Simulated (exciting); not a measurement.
# Core excitons at the Se K edge of CaSe, part 2 of 2

Wanted: the near-edge spectrum and the bound core excitons at the Se K edge of CaSe.

exciting sodium; X-ray absorption, core-level Bethe-Salpeter equation, exchange and statically screened direct term, Tamm-Dancoff, all-electron LAPW+lo LDA.

So far. Step 8 (Another input): Wall time by task: xsgeneigvec 3.7 s, screen 28 s, scrcoulint 2.4 min, exccoulint 4.3 s, bse 2.2 min. Step 9 (Ground state with other settings): Against the second ground state the total energy moves by 1731 meV an atom and the gap by 0.33 eV.

The database entry behind the starting cell differs from later determinations by our own check (0.1 to 0.3 % short, probably kX units), so it need not match the best structure at ambient conditions.

## 10. Another input

The input, input.xml:

```
<input>
  <title>CaSe</title>
  <structure speciespath="." autormt="false" epslat="1.0e-5">
    <crystal>
      <basevect>0.0000000000 5.5860304234 5.5860304234</basevect>
      <basevect>5.5860304234 0.0000000000 5.5860304234</basevect>
      <basevect>5.5860304234 5.5860304234 0.0000000000</basevect>
    </crystal>
    <species speciesfile="Se.xml" rmt="2.300">
      <atom coord="0.5000000000 0.5000000000 0.5000000000"/>
    </species>
    <species speciesfile="Ca.xml" rmt="2.464">
      <atom coord="0.0000000000 0.0000000000 0.0000000000"/>
    </species>
  </structure>
  <groundstate do="skip" xctype="LDA_PW" ngridk="4 4 4" rgkmax="4.5" gmaxvr="14" nempty="8" swidth="0.001" maxscl="100" epsengy="1e-5"/>
  <xs xstype="BSE" ngridk="5 5 5" ngridq="5 5 5" vkloff="0.097 0.273 0.493" rgkmax="4.5" nempty="29" gqmax="3" lmaxapwwf="5" lmaxemat="2" broad="0.04300" tevout="true">
    <energywindow intv="457.980 459.597" points="439"/>
    <screening screentype="full" nempty="48"/>
    <BSE xas="true" xasspecies="1" xasatom="1" xasedge="K" bsetype="singlet" nstlxas="1 25"/>
    <qpointset>
      <qpoint>0 0 0</qpoint>
    </qpointset>
    <plan>
      <doonly task="xsgeneigvec"/>
      <doonly task="writepmatxs"/>
      <doonly task="scrgeneigvec"/>
      <doonly task="scrwritepmat"/>
      <doonly task="screen"/>
      <doonly task="scrcoulint"/>
      <doonly task="exccoulint"/>
    </plan>
  </xs>
</input>
```

Run with:

```sh
> OMP_NUM_THREADS=1 mpirun -n 4 exciting
```

Numbers of over 12 decimals in the logs are rounded to 6 here.

The log of the run:

```text
| EXCITING SODIUM started for task xsgeneigvec ( 301)                          =
One-shot GS runs for BSE calculations
One-shot GS runs for k+qmt/2 grids
Info(xsgeneigvec): Generating eigenvectors for Q-point      1
Info(xsgeneigvec): Generation of eigenvectors finished
| EXCITING SODIUM started for task writepmatxs ( 320)                          =
Info(writepmatxs): Momentum matrix elements finished
| EXCITING SODIUM started for task scrgeneigvec ( 401)                         =
One-shot GS runs for BSE calculations
One-shot GS runs for k+qmt/2 grids
Info(xsgeneigvec): Generating eigenvectors for Q-point      1
Using screening GS parameters.
Info(xsgeneigvec): Generation of eigenvectors finished
| EXCITING SODIUM started for task scrwritepmat ( 420)                         =
Info(writepmatxs): Momentum matrix elements finished
Info(scrwritepmat): Momentum matrix elements for screening finished
| EXCITING SODIUM started for task screen ( 430)                               =
Info(screenlauncher): Calculating screening for unshifted q-grid.
Info(screenlauncher): Number of q points:      10
Info(screenlauncher): lowest (partially)  unoccupied state:     14
Info(screenlauncher): highest (partially) occupied state  :     13
Info(screenlauncher): number of occupied states considered:   13
Info(screenlauncher): number of unoccupied states considered:   49
Info(screenlauncher): Starting loop over q-points
Info(screenlauncher): Screening for unshifted q-grid finished
Info(screenlauncher): Screening finished
| EXCITING SODIUM started for task scrcoulint ( 440)                           =
Info(scrcoulintlauncher): Setting up screened Coulomb interaction matrix W.
Info(scrcoulintlauncher): Using momentum transfer vectors from list :   1 to  1
Info(scrcoulintlauncher): Calculating screened Coulomb interaction matrix W
Info(scrcoulintlauncher): Momentum transfer list index: iqmt=  1
Info(scrcoulintlauncher): Momentum transfer: vqmtl=   0.000   0.000   0.000
Info(scrcoulintlauncher): Calculating RR block of W
Info(scrcoulint): Inspecting occupations...
Info(setranges_modxs): Number of non-reduced k-points:      125
Info(setranges_modxs): Number of states considered:       43
Info(setranges_modxs): Number of (partially) occupied states:       18
Info(setranges_modxs): Highest (partially) occupied states:       13
Info(setranges_modxs): Number of (partially) unoccupied states:       30
Info(setranges_modxs): Lowest (partially) unoccupied states:       14
Info(scrcoulint): Selecting transitions...
Info(select_transitions): Inspecting transitions in the  band interval:
  lowest occupied state:   1
  highest occupied state:   2
  lowest unoccupied state:  14
  highest unoccupied state:  38
  Opening gap with a scissor of:      0.000/H      0.000/eV
Info(select_transitions): Number of participating transitions:    6250
Info(scrcoulint): Size of file SCCLI will be about     0.293367 GB
Info(scrcoulint): Using q-grid
Info(scrcoulint): Number of reduced q-points:     10
Info(scrcoulint): Number of non-reduced q-points:    125
Info(scrcoulint): Calculating W(G1,G2,qr) fourier coefficients
Info(scrcoulint): Calculating W matrix elements
Info(scrcoulintlauncher): Screened coulomb interaction finished for iqmt=   1
| EXCITING SODIUM started for task exccoulint ( 441)                           =
Info(exccoulintlauncher): Setting up exchange interaction matrix V.
Info(exccoulintlauncher): Using momentum transfer vectors from list :   1 to  1
Info(exccoulintlauncher):Calculating exchange interaction matrix V
Info(exccoulintlauncher): Momentum transfer list index: iqmt=  1
Info(exccoulintlauncher): Momentum transfer: vqmtl=   0.000   0.000   0.000
Info(exccoulintlauncher): Calculating RR block of V
Info(exccoulint): Inspecting occupations...
Info(setranges_modxs): Number of non-reduced k-points:      125
Info(setranges_modxs): Number of states considered:       43
Info(setranges_modxs): Number of (partially) occupied states:       18
Info(setranges_modxs): Highest (partially) occupied states:       13
Info(setranges_modxs): Number of (partially) unoccupied states:       30
Info(setranges_modxs): Lowest (partially) unoccupied states:       14
Info(exccoulint): Selecting transitions...
Info(select_transitions): Inspecting transitions in the  band interval:
  lowest occupied state:   1
  highest occupied state:   2
  lowest unoccupied state:  14
  highest unoccupied state:  38
  Opening gap with a scissor of:      0.000/H      0.000/eV
Info(select_transitions): Number of participating transitions:    6250
Info(exccoulint): Size of file EXCLI will be about     0.293367 GB
s): input%xs%gqmax >= gkmax:    3.000000000       1.956521739    
Warning(init2offs/xs): input%xs%gqmax >= gkmax:    3.000000000       1.956521739    
Warning(init2offs/xs): input%xs%gqmax >= gkmax:    3.000000000       1.956521739    
Warning(init2offs/xs): input%xs%gqmax >= gkmax:    3.000000000       1.956521739    
Warning(init2offs/xs): input%xs%gqmax >= gkmax:    3.000000000       1.956521739    
Warning(init2offs/xs): input%xs%gqmax >= gkmax:    3.000000000       1.956521739    
Warning(init2offs/xs): input%xs%gqmax >= gkmax:    3.000000000       1.956521739    
Warning(init2/xs): input%xs%gqmax >= gkmax:    3.000000000       1.956521739    
Warning(init2/xs): input%xs%gqmax >= gkmax:    3.000000000       1.956521739    
Warning(init2/xs): input%xs%gqmax >= gkmax:    3.000000000       1.956521739    
Warning(init2/xs): input%xs%gqmax >= gkmax:    3.000000000       1.956521739
```

Run time: 16 min. Hardware: 4 MPI ranks of Arm Neoverse V2, shared host.

The run was cut off at its time limit.

What this input changed: basis cutoff rgkmax from 7 to 4.5.

## 11. From independent particles to the full kernel

```tsv
level	curve passes 0.15 (eV)	highest maximum (eV)	its height
IP	0.3	7.6	0.95
RPA	0.3	7.6	0.95
direct only	-1.7	2.9	1.00
singlet	-1.7	2.9	1.00
```

```tsv
E (eV)	IP	RPA	direct only	singlet
-8.0	0.02	0.02	0.03	0.03
-7.0	0.02	0.02	0.03	0.03
-6.0	0.03	0.03	0.04	0.04
-5.0	0.03	0.03	0.05	0.05
-4.0	0.04	0.04	0.07	0.07
-3.0	0.05	0.05	0.09	0.09
-2.0	0.06	0.06	0.13	0.13
-1.0	0.08	0.08	0.22	0.22
0.0	0.13	0.13	0.41	0.41
1.0	0.22	0.22	0.69	0.69
2.0	0.34	0.34	0.91	0.91
3.0	0.49	0.49	1.00	1.00
4.0	0.60	0.60	0.97	0.97
5.0	0.65	0.65	0.99	0.99
6.0	0.76	0.76	0.97	0.97
7.0	0.91	0.91	0.76	0.76
8.0	0.92	0.92	0.53	0.53
9.0	0.68	0.68	0.40	0.40
10.0	0.50	0.50	0.37	0.37
11.0	0.45	0.45	0.36	0.36
12.0	0.40	0.40	0.35	0.35
13.0	0.38	0.38	0.38	0.38
14.0	0.41	0.41	0.45	0.45
15.0	0.47	0.47	0.49	0.49
16.0	0.53	0.53	0.48	0.48
17.0	0.54	0.54	0.44	0.44
18.0	0.51	0.51	0.41	0.41
19.0	0.48	0.48	0.41	0.41
20.0	0.49	0.49	0.42	0.42
21.0	0.51	0.51	0.44	0.44
```

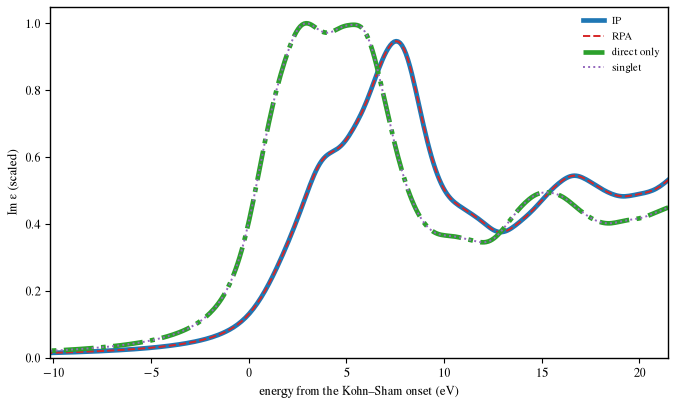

The spectrum at each level.

## 12. What came out

| Item | Value |
| --- | --- |
| absorber and edge | Se K, atom 1 |
| surroundings | 6 Ca at 2.96 Å (octahedral, site symmetry m-3m) |
| first bright state | 0.06 eV from the Kohn–Sham onset, on this mesh |
| highest maximum | 2.9 eV |
| cost of the BSE run | 22 min on 4 MPI ranks of Arm Neoverse V2, shared host; the last task ran on as many threads |

What this shows: Is a core exciton bound? Undecided on this mesh: the first bright state (over 5 % of the brightest) lies at 0.06 eV from the Kohn–Sham onset and at -0.02 eV from the lowest bare transition of its own mesh; weaker or dark states reach down to -0.29 eV. Exchange alone changes the independent-particle spectrum by 0.0 % r.m.s. Leaving exchange out of the full kernel changes the spectrum by 0.0 % r.m.s. A mesh of 125 points doesn't converge binding energies. The kernel cutoff is low for a compact core orbital, so the effect of exchange is a lower bound. The zero comes from the unshifted 4×4×4 ground-state mesh; it is exact only where the band minimum lies on that mesh. The Kohn–Sham onset, 12474 eV, is no photon energy (tabulated edge of the element: 12658 eV): the scale needs a rigid shift. Bands and screening come from semilocal DFT, whose small gap overscreens. Vibrations and energy-dependent lifetimes are left out. The structure is a published determination, not relaxed.

[Banner, clock and machine lines of the logs are left out without a mark of their own.]

[Logs are printed without paths, hosts, clocks, repeated set-up lines and the standing remarks that a program may print on its own settings, such as how far it seeks lower states.]

[Hosts, paths, dates, database ids (printed as entryN), source tags and the programs' standing remarks are cut or masked in the printed files.]
